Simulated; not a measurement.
# Formation energy and levels of the complex V_Be-P_C in Be2C (Fm-3m), part 2 of 2

Wanted: the transition levels of a complex in Be2C (Fm-3m), from a cell of 81 host atoms with 1 site emptied and P put on another atom's site.

Place-levels on PBE runs: charge-transition levels and formation energies with image-charge correction and potential alignment at the atomic sites.

So far. Step 3 (Placing the levels, PBE): Under PBE the gap is 1.17 eV, (+1/0) 0.00 (with band filling), (0/−1) 0.00 (with band filling), (−1/−2) 1.30 (outside the gap) (with band filling) eV.

**4. place-levels, LDA**

Level of this step: place-levels on LDA runs: charge-transition levels and formation energies with image-charge correction and potential alignment at the atomic sites.

LDA on the same structure is run to see how far the result rests on the functional, though not on the errors that semilocal functionals share; the sampling changes too, to the zone centre alone, so differences hold both changes.

qm2_M1.lda/input.yaml reads:

```yaml
crystal:
  checkpoint: "../qm2_M1.relax.run"
  host: checkpoint
total_charge: -2
basis:
  ecutwfc: 420
  xc_grid: 2
hamiltonian:
  xc: lda
kpoints:
  mp_grid: { grid: [1, 1, 1] }
magnetization:
  spin_polarized: true
  initial_magnetization: 1
  spin_locking: { lock_magnetization: hard }
scf:
  occupations: { method: fermi_dirac, width: 0.01 }
  max_iter: 60
output:
  forces: true
  eigenvalues: true
  charged_corrections:
    epsilon: 6.98
    static_epsilon: 14.93
    defect_position: [0.375, 0.541667, 0.375]
checkpoint:
  write: "../qm2_M1.lda.run"
  compress: false
  write_wavefunctions: false
  write_every: 100000
```

It took 19 s on 2 threads of Arm Neoverse V1, shared host; peak memory 0.91 GiB.

levels.lda.yaml reads:

```yaml
host:
  run: host.lda.run
states: [qm2_M1.lda.run, qm1.lda.run, qm1_M2.lda.run, q0_M1.lda.run, qp1.lda.run, qp1_M2.lda.run]
geometry_from:
  qm2_M1.lda.run: qm2_M1.relax.run
  qm1.lda.run: qm1.relax.run
  qm1_M2.lda.run: qm1_M2.relax.run
  q0_M1.lda.run: q0_M1.relax.run
  qp1.lda.run: qp1.relax_smeared.run
  qp1_M2.lda.run: qp1_M2.relax.run
chemical_potentials:
  Be:
    energy: -88.236879
    dataset: <sha256 of the dataset>
  C:
    energy: -242.992617
    dataset: <sha256 of the dataset>
  P:
    energy: -725.958304
    dataset: <sha256 of the dataset>
```

Launch:

```bash
> dft place-levels levels.lda.yaml -- --threads 2 --pin off --max-ram 3768MiB
```

Numbers of over 12 decimals in the logs are rounded to 6 here.

Log:

```text
(+1/0) 0.045 eV above the valence edge, 1.031 eV under the conduction edge
(0/-1) 0.269 eV above the valence edge, 0.807 eV under the conduction edge
[...]
formation energy of charge +1: +2.940 eV with the Fermi level at the valence edge
formation energy of charge 0: +2.984 eV with the Fermi level at the valence edge
formation energy of charge -1: +3.253 eV with the Fermi level at the valence edge
formation energy of charge -2: +4.422 eV with the Fermi level at the valence edge
  edges by lda of host.levels_from (<dir>), its mesh sampled to repeats of 9.18 Å (the valence edge -0.000 eV and the conduction edge -1.292 eV from those of the host's own run), gap 1.075 eV; the host is sampled to repeats of 9.18 Å
[... the lines on each state left out ...]
```

Elapsed: 1.9 s, on 2 threads.

Under LDA the gap is 1.08 eV, (+1/0) 0.04, (0/−1) 0.27, (−1/−2) 1.17 (outside the gap) (with band filling) eV; the stage before (PBE, at other k-points) gave a gap of 1.17 eV and levels within 0.27 eV of these.

**5. Placing the levels, PBEsol**

PBEsol on the same structure is run to see how far the result rests on the functional, though not on the errors that semilocal functionals share.

qm2_M1.pbesol/input.yaml, as its differences from qm2_M1.lda/input.yaml of step 4:

```diff
@@ -8,3 +8,3 @@
 hamiltonian:
-  xc: lda
+  xc: pbesol
 kpoints:
@@ -26,3 +26,4 @@
 checkpoint:
-  write: "../qm2_M1.lda.run"
+  read: "../qm2_M1.relax.run"
+  write: "../qm2_M1.pbesol.run"
   compress: false
```

It took 15 s on 2 threads; peak memory 0.95 GiB; 29 s of CPU time.

levels.pbesol.yaml reads:

```yaml
host:
  run: host.pbesol.run
states: [qm2_M1.pbesol.run, qm1.pbesol.run, qm1_M2.pbesol.run, q0_M1.pbesol.run, qp1.pbesol.run, qp1_M2.pbesol.run]
geometry_from:
  qm2_M1.pbesol.run: qm2_M1.relax.run
  qm1.pbesol.run: qm1.relax.run
  qm1_M2.pbesol.run: qm1_M2.relax.run
  q0_M1.pbesol.run: q0_M1.relax.run
  qp1.pbesol.run: qp1.relax_smeared.run
  qp1_M2.pbesol.run: qp1_M2.relax.run
chemical_potentials:
  Be:
    energy: -90.352386
    dataset: <sha256 of the dataset>
  C:
    energy: -246.667945
    dataset: <sha256 of the dataset>
  P:
    energy: -740.035931
    dataset: <sha256 of the dataset>
```

Launch:

```bash
> dft place-levels levels.pbesol.yaml -- --threads 2 --pin off --max-ram 3768MiB
```

Log:

```text
(+1/0) 0.049 eV above the valence edge, 0.916 eV under the conduction edge
(0/-1) 0.275 eV above the valence edge, 0.689 eV under the conduction edge
[...]
formation energy of charge +1: +3.090 eV with the Fermi level at the valence edge
formation energy of charge 0: +3.138 eV with the Fermi level at the valence edge
formation energy of charge -1: +3.413 eV with the Fermi level at the valence edge
formation energy of charge -2: +4.496 eV with the Fermi level at the valence edge
  edges by pbesol of host.levels_from (<dir>), its mesh sampled to repeats of 9.18 Å (the valence edge -0.000 eV and the conduction edge -1.308 eV from those of the host's own run), gap 0.964 eV; the host is sampled to repeats of 9.18 Å
[... the lines on each state left out ...]
```

Elapsed: 2 s, on 2 threads.

Under PBEsol the gap is 0.96 eV, (+1/0) 0.05, (0/−1) 0.28, (−1/−2) 1.08 (outside the gap) (with band filling) eV; the stage before (LDA) gave a gap of 1.08 eV and levels within 0.09 eV of these.

**6. A changed set-up**

In this try the input is made faulty on purpose, to show what that does.

A choice is tested by changing it alone.

levels.try0.yaml is levels.point.yaml with these lines changed:

```diff
+epsilon: 1.0001
+static_epsilon: 1.0001
```

Launch:

```bash
> dft place-levels levels.try0.yaml -- --threads 2 --pin off --max-ram 3768MiB
```

Log:

```text
(+1/0) 0.008 eV beneath the valence edge (-1.924 eV without the band-filling correction), in the valence band
[...]
formation energy of charge +1: +3.563 eV with the Fermi level at the valence edge
formation energy of charge 0: +3.555 eV with the Fermi level at the valence edge
formation energy of charge -1: +4.802 eV with the Fermi level at the valence edge
formation energy of charge -2: +6.114 eV with the Fermi level at the valence edge
[...]
[... the lines on each state left out ...]
```

Elapsed: 1 s, on 2 threads of Arm Neoverse V1, shared host.

The change: no screening of the image charge.

Levels in eV above the valence top; the changed ones are not the defect's:

```tsv
	gap (eV)	(+1/0)	(0/−1)	(−1/−2)
changed	1.17	-0.01	1.25	1.31
as set up	1.17	0.00	0.00	1.30
```

The largest shift is 1.25 eV, band-filling terms included.

**7. The ladder**

Levels between neighbouring charges, in eV above each run's own valence top:

```tsv
	gap (eV)	(+1/0)	(0/−1)	(−1/−2)	CPU time a state at this stage (restarts are quicker than cold starts)
PBE, 2×2×2 shifted mesh	1.17	0.00	0.00	1.30	4.4 min
LDA on PBE structures, zone centre alone	1.08	0.04	0.27	1.17	29 s
PBEsol on PBE structures, zone centre alone	0.96	0.05	0.28	1.08	23 s
```

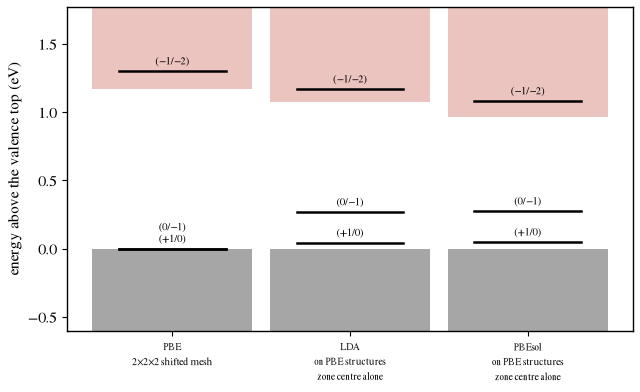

Levels between stable charges at each rung, each against its own band edges (shaded).

**8. What came out**

| Property | Result |
| --- | --- |
| gap of the host | 1.17 eV (PBE) |
| level (plus 1/0) | 0.00 eV above the valence top (-0.38 eV above the valence top without the band-filling term) |
| level (0/minus 1) | 0.00 eV above the valence top (-0.07 eV above the valence top without the band-filling term) |
| level (minus 1/minus 2) | 1.30 eV above the valence top, past the conduction bottom (2.27 eV above the valence top without the band-filling term) |
| lowest of the charges placed, just above the valence top (0.02 eV) | −1 |
| lowest of the charges placed, just below the conduction bottom (0.02 eV) | −1 |
| lowest formation energy at mid-gap of the charges run, elemental references | 2.90 eV |

Of the charges placed (−2, −1, 0 and +1), −1 is the lowest from 0.02 eV above the valence top to 0.02 eV below the conduction bottom, a gap of 1.17 eV. States placed: +1 at 0 μB and 2 μB; 0 at 1 μB; −1 at 0 μB and 2 μB; −2 at 1 μB. Other spin states or structures, where not listed, weren't placed. The program finds carriers beyond a band edge of the host and adds a band-filling term at charge −2 (-0.97 eV), 0 (-0.07 eV) and +1 (-0.45 eV); steps to such a charge show no bound level, and a defect level inside a band would be read the same way. P is taken at its element; compounds, which aren't counted here, bound the chemical potentials and would shift these formation energies. Limits: PBE makes the gap too small and tends to spread out bound carriers; force components of up to 0.47 eV/Å remain in a run at the final settings.

[Logs are printed without paths, hosts, clocks, repeated set-up lines and the standing remarks that a program may print on its own settings, such as how far it seeks lower states.]

[Hosts, paths, dates, database ids (printed as entryN), source tags and the programs' standing remarks are cut or masked in the printed files.]

[Where a table of states has a column of steps, it counts the stored structures, which are thinned; the runs took as many ionic steps or more.]

[A defect's name tells the site on which it was built; relaxed atoms can leave that site.]

[For some hosts the program warned that the k-mesh of the response run may be too coarse for force constants and the static dielectric constant; such warnings are not shown here.]
